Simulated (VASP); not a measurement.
# VSe₂: electron bands by spin

VSe₂, trigonal, space group P3̄m1 (No. 164), with a = 3.426 Å and c = 6.350 Å. Calculated in VASP with the PBEsol functional (10 × 10 × 5 k-points). The cell of 3 atoms carries a moment of 0.75 μB. Zero is the Fermi level, the same for both spins.

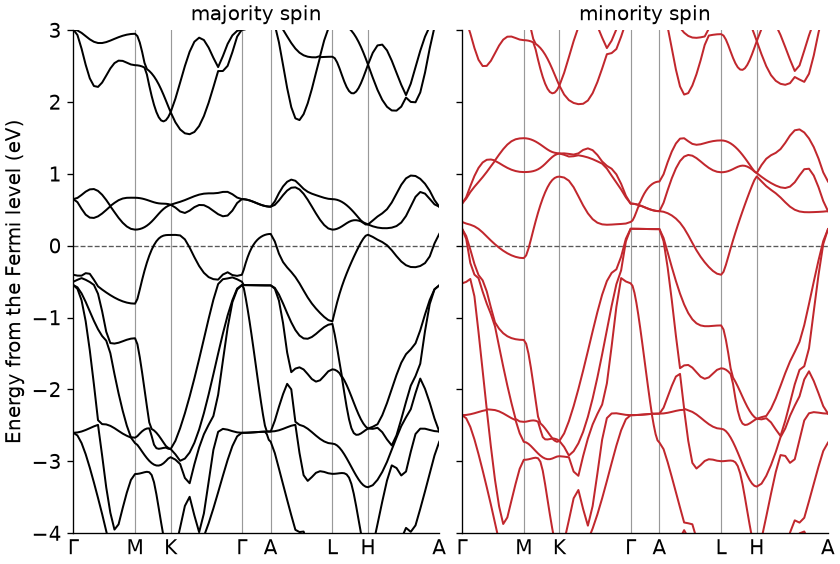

One majority band crosses the Fermi level. Three minority bands cross the Fermi level. The bands are those of this one magnetic state; whether another order of the moments lies lower isn't tested here. Spin–orbit coupling isn't included.

Measured cost: 36 s on 4 MPI ranks of Intel Xeon 6975P-C (Granite Rapids), shared host (VASP, SCF and bands, PBEsol, spin-polarised, VSe2, 3 atoms, k-mesh 10×10×5, cutoff 400 eV).
